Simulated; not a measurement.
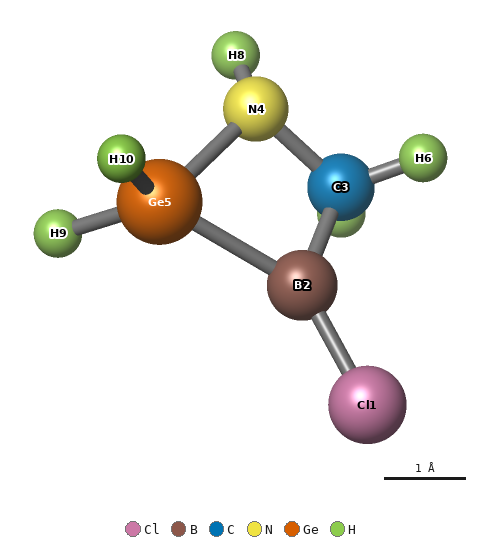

The starting structure (ball-and-stick view, seen at a tilt; atoms are numbered from 1 in the order of the input). Sticks mark near contacts.

Run report: CH5BClGeN, molecular dynamics (part 1 of 2)

- system: CH5BClGeN
- method: RKS r2SCAN/6-31G*

The geometry comes from this level: PBE0-D4/def2-TZVP. Figures and captions count atoms from 1; the log counts them from 0 in places.

**What the program printed**
```
Functional definition: r2SCAN
  name "r2SCAN"
  cite "Furness, Kaplan, Ning, Perdew & Sun, J. Phys. Chem. Lett. 11, 8208 (2020) doi:10.1021/acs.jpclett.0c02405"
  cite "Furness, Kaplan, Ning, Perdew & Sun, J. Phys. Chem. Lett. 11, 9248 (2020) doi:10.1021/acs.jpclett.0c03077"
  parent r2scan
  parameter k0 = 0.174
  parameter k1 = 0.065
  parameter a1 = 4.9479
  exchange = r2scan_x(k0 = k0, k1 = k1, a1 = a1)
  correlation = r2scan_c
1294 factors; their error is unknown
mean field evaluation 1: about -72306.4872 eV, gradient 6.0e1 eV
mean field evaluation 2: about -72249.1394 eV, gradient 1.3e2 eV
mean field evaluation 4: about -72313.8454 eV, gradient 1.1e1 eV
mean field evaluation 8: about -72314.1922 eV, gradient 1.0e-1 eV
mean field evaluation 16: about -72314.1318 eV, gradient 2.9e-3 eV
mean field -72314.13178487 eV, -2657.4953268149 hartree, gradient 1.8e-5 eV, S^2 0.000000; 0 other end points of the search recorded, 0 dependent functions left out
the calculation of the forces begins
reference -72314.13179621 eV, -2657.4953272316 hartree; 36, 36 occupied and 73, 73 virtual orbitals, 1294 factors
md step     0: t =     0.00 fs  T =  1500.0 K  F+E_penalty+E_count = -72314.13178487 eV  E_kin = 1.551120 eV  conserved = -72312.58066488 eV  (31 SCF iters)
these checks for a lower state are left out or cut short: starts, cluster_reference, orbital_swaps, neighbouring_geometries, increment
1294 factors; their error is unknown
mean field -72314.09731627 eV, -2657.4940601174 hartree, gradient 2.6e-5 eV, S^2 0.000000; 0 other end points of the search recorded, 0 dependent functions left out
[... from here on the field's lines of each further geometry are left out, up to the last ...]
md step     1: t =     0.50 fs  T =  1468.3 K  F+E_penalty+E_count = -72314.09731627 eV  E_kin = 1.518334 eV  conserved = -72312.57898226 eV  (31 SCF iters)
md step     2: t =     1.00 fs  T =  1364.7 K  F+E_penalty+E_count = -72313.98786566 eV  E_kin = 1.411228 eV  conserved = -72312.57663729 eV  (31 SCF iters)
md step     3: t =     1.50 fs  T =  1220.9 K  F+E_penalty+E_count = -72313.83706715 eV  E_kin = 1.262552 eV  conserved = -72312.57451467 eV  (31 SCF iters)
md step     4: t =     2.00 fs  T =  1067.8 K  F+E_penalty+E_count = -72313.67712169 eV  E_kin = 1.104172 eV  conserved = -72312.57295002 eV  (33 SCF iters)
md step     5: t =     2.50 fs  T =   929.0 K  F+E_penalty+E_count = -72313.53266364 eV  E_kin = 0.960695 eV  conserved = -72312.57196864 eV  (33 SCF iters)
md step     6: t =     3.00 fs  T =   820.1 K  F+E_penalty+E_count = -72313.41955527 eV  E_kin = 0.848047 eV  conserved = -72312.57150783 eV  (33 SCF iters)
md step     7: t =     3.50 fs  T =   748.3 K  F+E_penalty+E_count = -72313.34538552 eV  E_kin = 0.773847 eV  conserved = -72312.57153873 eV  (33 SCF iters)
md step     8: t =     4.00 fs  T =   713.3 K  F+E_penalty+E_count = -72313.30974810 eV  E_kin = 0.737639 eV  conserved = -72312.57210876 eV  (32 SCF iters)
md step     9: t =     4.50 fs  T =   706.3 K  F+E_penalty+E_count = -72313.30370670 eV  E_kin = 0.730420 eV  conserved = -72312.57328648 eV  (32 SCF iters)
md step    10: t =     5.00 fs  T =   710.1 K  F+E_penalty+E_count = -72313.30929589 eV  E_kin = 0.734294 eV  conserved = -72312.57500164 eV  (32 SCF iters)
md step    11: t =     5.50 fs  T =   700.9 K  F+E_penalty+E_count = -72313.30154208 eV  E_kin = 0.724770 eV  conserved = -72312.57677228 eV  (32 SCF iters)
md step    12: t =     6.00 fs  T =   656.9 K  F+E_penalty+E_count = -72313.25680789 eV  E_kin = 0.679287 eV  conserved = -72312.57752078 eV  (32 SCF iters)
md step    13: t =     6.50 fs  T =   573.5 K  F+E_penalty+E_count = -72313.16912928 eV  E_kin = 0.593046 eV  conserved = -72312.57608301 eV  (32 SCF iters)
md step    14: t =     7.00 fs  T =   476.5 K  F+E_penalty+E_count = -72313.06556303 eV  E_kin = 0.492770 eV  conserved = -72312.57279300 eV  (32 SCF iters)
md step    15: t =     7.50 fs  T =   413.9 K  F+E_penalty+E_count = -72312.99828729 eV  E_kin = 0.427970 eV  conserved = -72312.57031690 eV  (32 SCF iters)
md step    16: t =     8.00 fs  T =   420.2 K  F+E_penalty+E_count = -72313.00547043 eV  E_kin = 0.434563 eV  conserved = -72312.57090764 eV  (32 SCF iters)
md step    17: t =     8.50 fs  T =   489.6 K  F+E_penalty+E_count = -72313.07974946 eV  E_kin = 0.506329 eV  conserved = -72312.57342073 eV  (34 SCF iters)
md step    18: t =     9.00 fs  T =   587.6 K  F+E_penalty+E_count = -72313.18305981 eV  E_kin = 0.607654 eV  conserved = -72312.57540551 eV  (33 SCF iters)
md step    19: t =     9.50 fs  T =   682.0 K  F+E_penalty+E_count = -72313.28144056 eV  E_kin = 0.705277 eV  conserved = -72312.57616353 eV  (53 SCF iters)
the calculation of the forces begins
reference -72313.35818771 eV, -2657.4668976438 hartree; 36, 36 occupied and 73, 73 virtual orbitals, 1294 factors
1294 factors; their error is unknown
mean field evaluation 192: about -72313.3582 eV, gradient 8.2e-6 eV
mean field -72313.35817661 eV, -2657.4668972358 hartree, gradient 8.6e-6 eV, S^2 0.000000; 1 other end points of the search recorded, 0 dependent functions left out
the calculation of the forces begins
reference -72313.35818771 eV, -2657.4668976438 hartree; 36, 36 occupied and 73, 73 virtual orbitals, 1294 factors
md step    20: t =    10.00 fs  T =   756.2 K  F+E_penalty+E_count = -72313.35817661 eV  E_kin = 0.781944 eV  conserved = -72312.57623277 eV  (52 SCF iters)
```

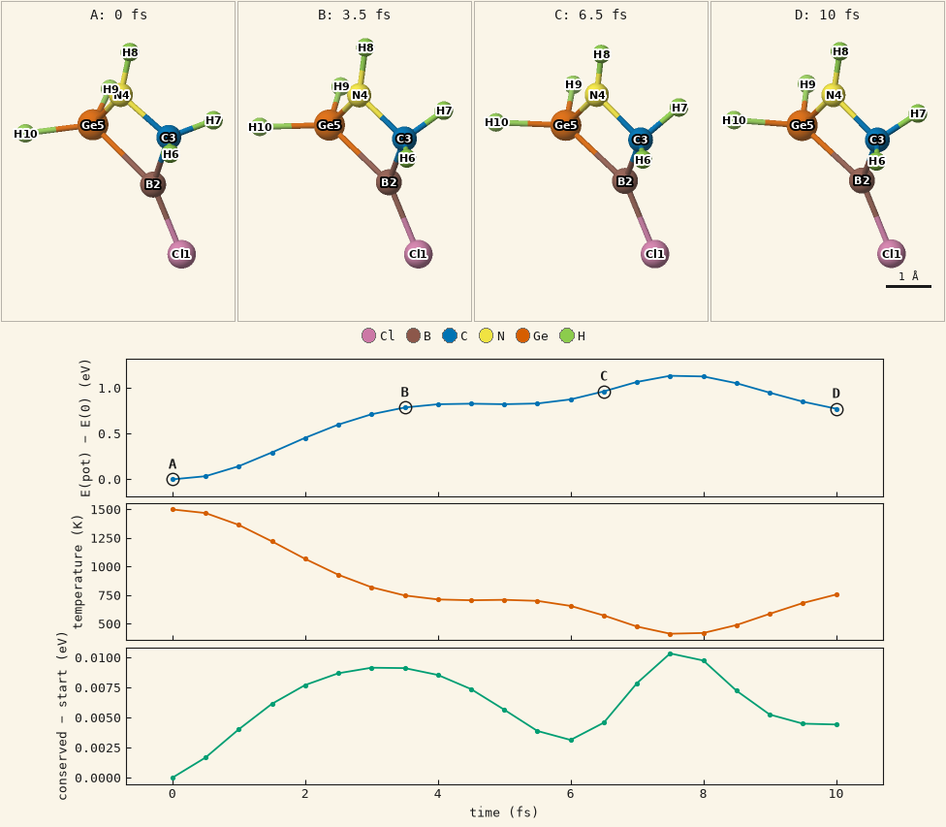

Frames of the molecular dynamics (ball-and-stick, seen at a tilt) above the curves, on which the letters mark them. The trajectory kept here has 21 frames over 10 fs. The temperature starts at 1500 K, ranges from 414 to 1500 K and averages 588 K over the second half. The potential energy ends 0.774 eV above its first value. The conserved quantity stays within 0.01 eV. After an unweighted best fit of the last frame on the first, the root-mean-square displacement is 0.17 Å, and H7 has moved furthest (0.28 Å).

```
Total energy: -72313.35818771 eV, -2657.4668976438 hartree
Atom 0 at    -1.928870    -0.461073     2.145821 Å, force     0.152472     0.379110    -0.873496 eV/Å
Atom 1 at    -0.859233    -0.109581     0.752706 Å, force    -0.557743    -1.738973     2.779619 eV/Å
Atom 2 at     0.529677    -0.869471     0.603710 Å, force    -1.664192    -0.397843    -3.435072 eV/Å
Atom 3 at     1.014108    -0.004375    -0.470755 Å, force     1.396908     1.219841    -0.985292 eV/Å
Atom 4 at    -0.450128     1.136854    -0.707869 Å, force     1.128334     1.107657    -2.318383 eV/Å
Atom 5 at     1.061816    -0.971674     1.484463 Å, force     1.733764     0.212319     2.224493 eV/Å
Atom 6 at     0.562109    -1.847926     0.110756 Å, force    -0.947034    -0.855242     0.776143 eV/Å
Atom 7 at     1.685358    -0.370218    -1.177428 Å, force    -0.725410     0.325948     0.878655 eV/Å
Atom 8 at    -1.078181     1.150423    -2.153281 Å, force    -0.248641    -0.431581     0.324240 eV/Å
Atom 9 at     0.112132     2.578646    -0.807606 Å, force    -0.268460     0.178765     0.629093 eV/Å
Dipole moment:     0.083547    -0.165390    -0.167381 e Å
```

**Trajectory as extended XYZ (Å, eV, eV/Å), 21 frames, from step=0 to step=20**
```
10
Properties=species:S:1:pos:R:3:forces:R:3 step=0 time_fs=0.0 energy=-72314.13179 temperature=1500.0
Cl   -1.9518   -0.4495    2.1433   -0.2158  -0.0810   0.2458
B    -0.8163   -0.1338    0.8842    0.0490   0.1695  -0.1885
C     0.5158   -0.8898    0.5232   -0.0512  -0.1084   0.0623
N     1.0649    0.0577   -0.4617    0.1426   0.2365   0.1241
Ge   -0.4441    1.1304   -0.7171   -0.1079   0.0504   0.0045
H     1.1906   -1.0877    1.3680    0.1371  -0.0479   0.1234
H     0.2444   -1.8789    0.1107   -0.0371  -0.1843  -0.0437
H     1.6294   -0.3373   -1.1984    0.1381  -0.1227  -0.2239
H    -1.2090    0.9010   -2.0438   -0.0695   0.0061  -0.0881
H    -0.1408    2.6368   -0.6056    0.0147   0.0818  -0.0160
10
Properties=species:S:1:pos:R:3:forces:R:3 step=1 time_fs=0.5 energy=-72314.09732 temperature=1468.3
Cl   -1.9508   -0.4502    2.1438   -0.1219  -0.0346   0.1100
B    -0.8164   -0.1312    0.8744   -0.1730   0.0710   0.1106
C     0.5137   -0.8859    0.5276    0.6361  -0.2854   0.4873
N     1.0603    0.0521   -0.4600    0.9680   0.0875  -0.8964
Ge   -0.4446    1.1305   -0.7163    0.0145   0.2201  -0.1199
H     1.2018   -1.0916    1.3974   -0.3768   0.1242  -0.4995
H     0.2777   -1.8622    0.0871   -0.1965  -0.4731   0.0666
H     1.6486   -0.3421   -1.2233   -0.6286   0.3123   0.8103
H    -1.1986    0.9182   -2.0503   -0.1012  -0.0304  -0.0949
H    -0.1234    2.6396   -0.6220   -0.0205   0.0084   0.0258
10
Properties=species:S:1:pos:R:3:forces:R:3 step=2 time_fs=1.0 energy=-72313.98787 temperature=1364.7
Cl   -1.9498   -0.4509    2.1442   -0.0336   0.0114  -0.0216
B    -0.8166   -0.1286    0.8647   -0.3880  -0.0327   0.4061
C     0.5116   -0.8821    0.5321    1.1888  -0.4931   0.7701
N     1.0559    0.0465   -0.4585    1.6043   0.0944  -1.6747
Ge   -0.4451    1.1305   -0.7155    0.1361   0.3934  -0.2543
H     1.2121   -1.0951    1.4256   -0.7784   0.2650  -0.9923
H     0.3105   -1.8466    0.0636   -0.3347  -0.7039   0.1991
H     1.6663   -0.3461   -1.2463   -1.2096   0.5990   1.5930
H    -1.1885    0.9353   -2.0570   -0.1276  -0.0660  -0.0941
H    -0.1060    2.6425   -0.6385   -0.0573  -0.0672   0.0687
10
Properties=species:S:1:pos:R:3:forces:R:3 step=3 time_fs=1.5 energy=-72313.83707 temperature=1220.9
Cl   -1.9488   -0.4516    2.1446    0.0478   0.0564  -0.1476
B    -0.8168   -0.1261    0.8550   -0.5924  -0.1423   0.6941
C     0.5098   -0.8784    0.5367    1.6113  -0.7437   0.9078
N     1.0518    0.0408   -0.4572    2.0588   0.2265  -2.2279
Ge   -0.4456    1.1305   -0.7148    0.2569   0.5651  -0.3976
H     1.2206   -1.0980    1.4515   -1.0722   0.3760  -1.3588
H     0.3425   -1.8327    0.0406   -0.4533  -0.8573   0.3622
H     1.6811   -0.3487   -1.2655   -1.6134   0.7615   2.1403
H    -1.1787    0.9522   -2.0640   -0.1484  -0.1004  -0.0853
H    -0.0887    2.6451   -0.6547   -0.0951  -0.1418   0.1128
10
Properties=species:S:1:pos:R:3:forces:R:3 step=4 time_fs=2.0 energy=-72313.67712 temperature=1067.8
Cl   -1.9478   -0.4523    2.1451    0.1211   0.0999  -0.2662
B    -0.8172   -0.1235    0.8455   -0.7824  -0.2576   0.9714
C     0.5083   -0.8748    0.5416    1.9214  -1.0382   0.9151
N     1.0480    0.0353   -0.4563    2.3586   0.4460  -2.5952
Ge   -0.4461    1.1306   -0.7140    0.3768   0.7306  -0.5483
H     1.2265   -1.1001    1.4741   -1.2727   0.4618  -1.6158
H     0.3735   -1.8209    0.0185   -0.5576  -0.9277   0.5587
H     1.6920   -0.3495   -1.2795   -1.8679   0.8307   2.4912
H    -1.1693    0.9690   -2.0711   -0.1639  -0.1336  -0.0686
H    -0.0717    2.6475   -0.6707   -0.1334  -0.2121   0.1576
10
Properties=species:S:1:pos:R:3:forces:R:3 step=5 time_fs=2.5 energy=-72313.53266 temperature=929.0
Cl   -1.9467   -0.4530    2.1455    0.1855   0.1416  -0.3763
B    -0.8177   -0.1211    0.8362   -0.9547  -0.3784   1.2350
C     0.5072   -0.8714    0.5466    2.1389  -1.3636   0.8152
N     1.0446    0.0298   -0.4559    2.5294   0.7210  -2.8113
Ge   -0.4466    1.1307   -0.7133    0.4951   0.8856  -0.7045
H     1.2293   -1.1010    1.4929   -1.3956   0.5270  -1.7817
H     0.4030   -1.8113   -0.0022   -0.6540  -0.9236   0.7836
H     1.6985   -0.3483   -1.2876   -1.9989   0.8313   2.6815
H    -1.1603    0.9854   -2.0785   -0.1746  -0.1654  -0.0445
H    -0.0550    2.6493   -0.6863   -0.1713  -0.2755   0.2031
10
Properties=species:S:1:pos:R:3:forces:R:3 step=6 time_fs=3.0 energy=-72313.41956 temperature=820.1
Cl   -1.9457   -0.4537    2.1458    0.2404   0.1809  -0.4769
B    -0.8184   -0.1187    0.8272   -1.1058  -0.5040   1.4826
C     0.5065   -0.8684    0.5518    2.2795  -1.6957   0.6341
N     1.0417    0.0244   -0.4560    2.5854   1.0294  -2.8948
Ge   -0.4471    1.1308   -0.7126    0.6114   1.0263  -0.8643
H     1.2288   -1.1006    1.5073   -1.4530   0.5749  -1.8715
H     0.4311   -1.8039   -0.0212   -0.7475  -0.8642   1.0242
H     1.7002   -0.3451   -1.2893   -2.0211   0.7777   2.7320
H    -1.1516    1.0014   -2.0859   -0.1812  -0.1957  -0.0141
H    -0.0387    2.6505   -0.7014   -0.2081  -0.3296   0.2487
```

Time and hardware: the run behind this (10 atoms in its input) needed 56 s of wall time on 4 threads of Arm Neoverse V1. The command was `dft run in.yaml --threads 4 --pin off --events-out ev --progress --plain --max-ram 10444MiB`. The host was shared, and the program was a development build.
